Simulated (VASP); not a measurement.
# Y3B: a set of VASP runs, part 3 of 6

Aim: see what Y3B gives as the level of theory, the job and the settings change. The cell is invented: it takes the structure of a Materials Project entry for GdY3 (space group 221 there), with some of its atoms replaced by other elements, volume scaled by an estimate. It may not be a known or stable phase.

VASP 6.6.1, plane waves and PAW; the level of theory is named at each step.

Still holding for the runs below: The k-mesh is coarse for a metal.

So far. Step 7 (Volume scan with BLYP, volume scale 0.98): The run ends at a pressure of 3.61 GPa.

## Step 8: Volume scan with BLYP, volume scale 1

Level of this step: BLYP, spin-polarised from a ferrimagnetic start; plane waves and PAW (Y_sv, B); invented cell (VASP).

File INCAR:

```
SYSTEM = Y3B
PREC = Accurate
ENCUT = 420
EDIFF = 1E-06
NELM = 100
ISMEAR = 0
SIGMA = 0.05
LREAL = .FALSE.
ALGO = Normal
GGA = B5
ALDAX = 1
AGGAX = 1
AGGAC = 1
ALDAC = 0
NBANDS = 26
ISPIN = 2
MAGMOM = 0.48 -0.34 0.25 0
LMAXMIX = 4
LORBIT = 11
LWAVE = .FALSE.
LCHARG = .FALSE.
KPAR = 2
ISIF = 2
```

File POSCAR:

```
Y3B
1.0
    4.4941642209      0.0000000000      0.0000000000
    0.0000000000      4.4941642209      0.0000000000
    0.0000000000      0.0000000000      4.4941642209
Y B
3 1
Direct
    0.5000000000      0.0000000000      0.5000000000
    0.0000000000      0.5000000000      0.5000000000
    0.5000000000      0.5000000000      0.0000000000
    0.0000000000      0.0000000000      0.0000000000
```

File KPOINTS:

```
Automatic mesh
0
Gamma
5 5 5
0 0 0
```

Potentials, in the order of the species: Y_sv and B (PBE family, release 64).

Command:

```bash
> mpirun -np 2 vasp_std
```

The program printed:

```text
[... set-up lines as in an earlier step ...]
 entering main loop
       N       E                     dE             d eps       ncg     rms          rms(c)
DAV:   1     0.155308736329E+03    0.15531E+03   -0.16066E+04  2808   0.114E+03
DAV:   2    -0.615341826929E+01   -0.16146E+03   -0.15677E+03  3242   0.282E+02
DAV:   3    -0.217792919023E+02   -0.15626E+02   -0.15237E+02  5174   0.505E+01
DAV:   4    -0.223274363452E+02   -0.54814E+00   -0.54467E+00  3688   0.106E+01
[...]
DAV:  12    -0.205471659027E+02    0.21049E-03   -0.18340E-03  4102   0.141E-01    0.617E-02
DAV:  13    -0.205471635314E+02    0.23714E-05   -0.18144E-04  4238   0.544E-02    0.238E-02
DAV:  14    -0.205471641473E+02   -0.61595E-06   -0.75333E-06  3976   0.140E-02
   1 F= -.20547164E+02 E0= -.20546420E+02  d E =-.148744E-02  mag=     0.0000
```

The job ended after 24 s (2 MPI ranks of Intel Xeon 6975P-C (Granite Rapids), shared host; peak memory 0.45 GiB; 46 s of CPU time).

From OUTCAR (step 8):

```text
  Total        1.3266425      1.3262632      1.3263604      0.0000000      0.0000000      0.0000000
  in kB       23.4162682     23.4095721     23.4112888      0.0000000      0.0000000      0.0000000
  external PRESSURE =      23.4123763 kB  Pullay stress =       0.0000000 kB

  FREE ENERGIE OF THE ION-ELECTRON SYSTEM (eV)
  ---------------------------------------------------
  free  energy   TOTEN  =       -20.5471641473 eV

  energy  without entropy=      -20.5456767056  energy(sigma->0) =      -20.54642043

 magnetization (x)
# of ion       s       p       d       f       tot
--------------------------------------------------
    1       -0.000  -0.000  -0.000  -0.000  -0.000
    2        0.000   0.000   0.000  -0.000   0.000
    3       -0.000  -0.000  -0.000  -0.000  -0.000
    4       -0.000  -0.000   0.000   0.000  -0.000
--------------------------------------------------
tot         -0.000  -0.000  -0.000  -0.000  -0.000

[... 3 parts as in an earlier step ...]

[... 1 further part left out ...]
[key lines of the parts left out:]
E-fermi :   4.4599
```

The pressure falls from 3.61 to 2.34 GPa.

The run ends at a pressure of 2.34 GPa.

## Step 9: Volume scan with BLYP, volume scale 1.02

INCAR is that of step 8.

File POSCAR:

```
Y3B
1.0
    4.5239277653      0.0000000000      0.0000000000
    0.0000000000      4.5239277653      0.0000000000
    0.0000000000      0.0000000000      4.5239277653
Y B
3 1
Direct
    0.5000000000      0.0000000000      0.5000000000
    0.0000000000      0.5000000000      0.5000000000
    0.5000000000      0.5000000000      0.0000000000
    0.0000000000      0.0000000000      0.0000000000
```

KPOINTS is that of step 8.

Command:

```bash
> mpirun -np 2 vasp_std
```

The program printed:

```text
[... set-up lines as in an earlier step ...]
 entering main loop
       N       E                     dE             d eps       ncg     rms          rms(c)
DAV:   1     0.155721437680E+03    0.15572E+03   -0.16061E+04  2808   0.114E+03
DAV:   2    -0.645841062894E+01   -0.16218E+03   -0.15740E+03  3266   0.282E+02
DAV:   3    -0.217673735340E+02   -0.15309E+02   -0.14873E+02  5182   0.501E+01
DAV:   4    -0.223691937438E+02   -0.60182E+00   -0.59587E+00  3768   0.108E+01
[...]
DAV:  14    -0.205676706736E+02   -0.15628E-05   -0.69507E-06  3960   0.140E-02    0.124E-02
DAV:  15    -0.205676723343E+02   -0.16607E-05   -0.18285E-06  2788   0.706E-03    0.134E-02
DAV:  16    -0.205676726405E+02   -0.30616E-06   -0.35192E-06  3416   0.795E-03
   1 F= -.20567673E+02 E0= -.20566766E+02  d E =-.181296E-02  mag=     0.0000
```

Elapsed: 27 s, on 2 MPI ranks; peak memory 0.45 GiB; 51 s of CPU time.

From OUTCAR (step 9):

```text
  Total        0.7013564      0.7012132      0.7012795     -0.0000000      0.0000000      0.0000000
  in kB       12.1367490     12.1342706     12.1354182     -0.0000000      0.0000000      0.0000000
  external PRESSURE =      12.1354793 kB  Pullay stress =       0.0000000 kB

 POSITION                                       TOTAL-FORCE (eV/Angst)
 -----------------------------------------------------------------------------------
      2.26196      0.00000      2.26196         0.000000      0.000000      0.000000
      0.00000      2.26196      2.26196         0.000000      0.000000      0.000000
      2.26196      2.26196      0.00000         0.000000      0.000000      0.000000
      0.00000      0.00000      0.00000         0.000000      0.000000      0.000000
 -----------------------------------------------------------------------------------
    total drift:                                0.000000      0.000000     -0.000000

  FREE ENERGIE OF THE ION-ELECTRON SYSTEM (eV)
  ---------------------------------------------------
  free  energy   TOTEN  =       -20.5676726405 eV

  energy  without entropy=      -20.5658596812  energy(sigma->0) =      -20.56676616

 magnetization (x)
# of ion       s       p       d       f       tot
--------------------------------------------------
    1        0.000   0.000   0.000   0.000   0.000
    2       -0.000  -0.000  -0.000   0.000  -0.000
    3        0.000   0.000   0.000   0.000   0.000
    4       -0.000  -0.000   0.000   0.000  -0.000
--------------------------------------------------
tot          0.000   0.000   0.000   0.000   0.000

[... 1 part as in an earlier step ...]

[... 2 further parts left out ...]
[key lines of the parts left out:]
E-fermi :   4.3487
```

The pressure falls from 2.34 to 1.21 GPa.

The run ends at a pressure of 1.21 GPa.

## Step 10: Volume scan with BLYP, volume scale 1.04

INCAR is that of step 9.

File POSCAR:

```
Y3B
1.0
    4.5533047427      0.0000000000      0.0000000000
    0.0000000000      4.5533047427      0.0000000000
    0.0000000000      0.0000000000      4.5533047427
Y B
3 1
Direct
    0.5000000000      0.0000000000      0.5000000000
    0.0000000000      0.5000000000      0.5000000000
    0.5000000000      0.5000000000      0.0000000000
    0.0000000000      0.0000000000      0.0000000000
```

KPOINTS is that of step 9.

Command:

```bash
> mpirun -np 2 vasp_std
```

The program printed:

```text
[... set-up lines as in an earlier step ...]
 entering main loop
       N       E                     dE             d eps       ncg     rms          rms(c)
DAV:   1     0.153884377585E+03    0.15388E+03   -0.16097E+04  2808   0.114E+03
DAV:   2    -0.649302758418E+01   -0.16038E+03   -0.15565E+03  3266   0.279E+02
DAV:   3    -0.218028463044E+02   -0.15310E+02   -0.14985E+02  5148   0.498E+01
DAV:   4    -0.224015057696E+02   -0.59866E+00   -0.59048E+00  3806   0.108E+01
[...]
DAV:  14    -0.205757493281E+02   -0.21446E-05   -0.82032E-06  4058   0.146E-02    0.117E-02
DAV:  15    -0.205757511891E+02   -0.18610E-05   -0.18914E-06  2832   0.712E-03    0.136E-02
DAV:  16    -0.205757514450E+02   -0.25592E-06   -0.31709E-06  3244   0.749E-03
   1 F= -.20575751E+02 E0= -.20574597E+02  d E =-.230855E-02  mag=     0.0000
```

It took 27 s on 2 MPI ranks; peak memory 0.45 GiB.

From OUTCAR (step 10):

```text
  Total        0.0993175      0.0991585      0.0992547     -0.0000000      0.0000000      0.0000000
  in kB        1.6856067      1.6829082      1.6845414     -0.0000000      0.0000000      0.0000000
  external PRESSURE =       1.6843521 kB  Pullay stress =       0.0000000 kB

 POSITION                                       TOTAL-FORCE (eV/Angst)
 -----------------------------------------------------------------------------------
      2.27665      0.00000      2.27665         0.000000      0.000000      0.000000
      0.00000      2.27665      2.27665         0.000000      0.000000      0.000000
      2.27665      2.27665      0.00000         0.000000      0.000000      0.000000
      0.00000      0.00000      0.00000         0.000000      0.000000      0.000000
 -----------------------------------------------------------------------------------
    total drift:                                0.000000      0.000000     -0.000000

  FREE ENERGIE OF THE ION-ELECTRON SYSTEM (eV)
  ---------------------------------------------------
  free  energy   TOTEN  =       -20.5757514450 eV

  energy  without entropy=      -20.5734428944  energy(sigma->0) =      -20.57459717

 magnetization (x)
# of ion       s       p       d       f       tot
--------------------------------------------------
    1        0.000   0.000   0.000   0.000   0.000
    2       -0.000  -0.000  -0.000   0.000  -0.000
    3        0.000   0.000   0.000   0.000   0.000
    4        0.000   0.000   0.000   0.000   0.000
--------------------------------------------------
tot          0.000   0.000   0.000   0.000   0.000

[... 1 part as in an earlier step ...]

[... 2 further parts left out ...]
[key lines of the parts left out:]
E-fermi :   4.2418
```

The pressure falls from 1.21 to 0.17 GPa.

The run ends at a pressure of 0.17 GPa.

## Step 11: Volume scan with BLYP, volume scale 1.06

A prediction first. A parabola through the 6 pressures of evenly scaled cells so far, P = 2.35 -60.1 t +120 t² GPa with t = ln(V/V₁) and V₁ the volume at scale 1, gives -0.75 GPa at t = +0.0583.

INCAR is that of step 10.

File POSCAR:

```
Y3B
1.0
    4.5823074657      0.0000000000      0.0000000000
    0.0000000000      4.5823074657      0.0000000000
    0.0000000000      0.0000000000      4.5823074657
Y B
3 1
Direct
    0.5000000000      0.0000000000      0.5000000000
    0.0000000000      0.5000000000      0.5000000000
    0.5000000000      0.5000000000      0.0000000000
    0.0000000000      0.0000000000      0.0000000000
```

KPOINTS is that of step 10.

Command:

```bash
> mpirun -np 2 vasp_std
```

The program printed:

```text
[... set-up lines as in an earlier step ...]
 entering main loop
       N       E                     dE             d eps       ncg     rms          rms(c)
DAV:   1     0.154585378188E+03    0.15459E+03   -0.15990E+04  2808   0.114E+03
DAV:   2    -0.668565058449E+01   -0.16127E+03   -0.15658E+03  3284   0.280E+02
DAV:   3    -0.218467781675E+02   -0.15161E+02   -0.14794E+02  5220   0.499E+01
DAV:   4    -0.224209668666E+02   -0.57419E+00   -0.56925E+00  3824   0.107E+01
[...]
DAV:  14    -0.205725779077E+02   -0.14735E-05   -0.87115E-06  4156   0.151E-02    0.107E-02
DAV:  15    -0.205725800096E+02   -0.21019E-05   -0.21822E-06  2860   0.795E-03    0.135E-02
DAV:  16    -0.205725801734E+02   -0.16378E-06   -0.33422E-06  3268   0.769E-03
   1 F= -.20572580E+02 E0= -.20571106E+02  d E =-.294822E-02  mag=     0.0000
```

The job ended after 25 s (2 MPI ranks; peak memory 0.48 GiB).

OUTCAR, selected parts (step 11):

```text
  Total       -0.4684972     -0.4686243     -0.4685896      0.0000000      0.0000000      0.0000000
  in kB       -7.8012622     -7.8033795     -7.8028008      0.0000000      0.0000000      0.0000000
  external PRESSURE =      -7.8024808 kB  Pullay stress =       0.0000000 kB

 POSITION                                       TOTAL-FORCE (eV/Angst)
 -----------------------------------------------------------------------------------
      2.29115      0.00000      2.29115         0.000000      0.000000      0.000000
      0.00000      2.29115      2.29115         0.000000      0.000000      0.000000
      2.29115      2.29115      0.00000         0.000000      0.000000      0.000000
      0.00000      0.00000      0.00000         0.000000      0.000000      0.000000
 -----------------------------------------------------------------------------------
    total drift:                                0.000000     -0.000000     -0.000000

  FREE ENERGIE OF THE ION-ELECTRON SYSTEM (eV)
  ---------------------------------------------------
  free  energy   TOTEN  =       -20.5725801734 eV

  energy  without entropy=      -20.5696319497  energy(sigma->0) =      -20.57110606

[... 2 parts as in an earlier step ...]

[... 2 further parts left out ...]
[key lines of the parts left out:]
E-fermi :   4.1389
```

The pressure falls from 0.17 to -0.78 GPa, so it vanishes between these two volumes. The parabola predicted -0.75 GPa, +0.03 GPa off.

## Step 12: Side by side

Times are for 2 MPI ranks of Intel Xeon 6975P-C (Granite Rapids), shared host. Results by setting:

```
no.  volume scale  energy above the lowest point (meV/atom)  pressure (GPa)  time  memory (GiB)
  1          0.94                                     44.21           6.527  26 s          0.45
  2          0.96                                     27.82           5.003  26 s          0.45
  3          0.98                                     15.55           3.607  24 s          0.45
  4             1                                      7.04           2.341  24 s          0.45
  5          1.02                                      1.96           1.214  27 s          0.45
  6          1.04                                         0          0.1684  27 s          0.45
  7          1.06                                      0.87         -0.7802  25 s          0.48
```

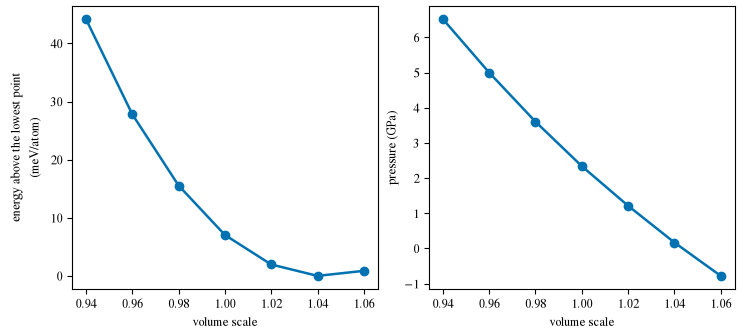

The series as plots.

## Step 13: Fit for BLYP

This step: Birch-Murnaghan fit, BLYP; plane waves and PAW; invented cell (VASP 6.6.1).

Derived from the runs above.

Numbers from this step:

```
pressure derivative of the bulk modulus : 3.835
r.m.s. error of the fit                 : 2.15e-6 eV/atom
minimum inside the sampled range        : yes
bulk modulus                            : 51.44 GPa
equilibrium volume of the fit           : 23.68 Å³/atom
```

Table of energy above the fitted minimum by volume:

```
volume (Å³/atom)  energy above the fitted minimum (eV/atom)
           21.33                                     0.0443
           21.79                                     0.0279
           22.24                                     0.0156
           22.69                                    0.00709
           23.15                                    0.00201
           23.60                                     4.7e-5
           24.05                                     9.2e-4
```

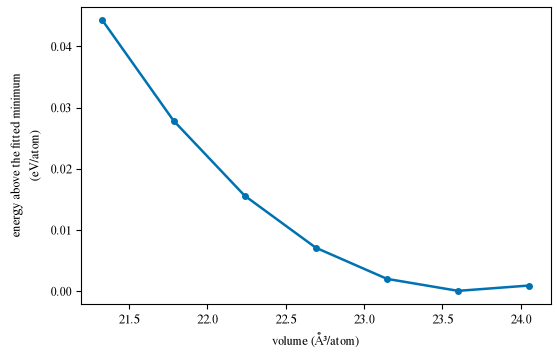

Energy above the fitted minimum against volume.

[end of part 3 of 6]

[Lines on the potential files, build, host, timing and source positions are cut from VASP's logs without a mark.]

[Logs are printed without paths, hosts, clocks, repeated set-up lines and the standing remarks that a program may print on its own settings, such as how far it seeks lower states.]

[Hosts, paths, dates, database ids (printed as entryN), source tags and the programs' standing remarks are cut or masked in the printed files.]

[A measured line is paired with the nearest computed mode of its activity, which favours agreement.]

[In band tables of VASP the shares of atoms and orbitals are scaled to a sum of 1 inside the atoms' spheres.]
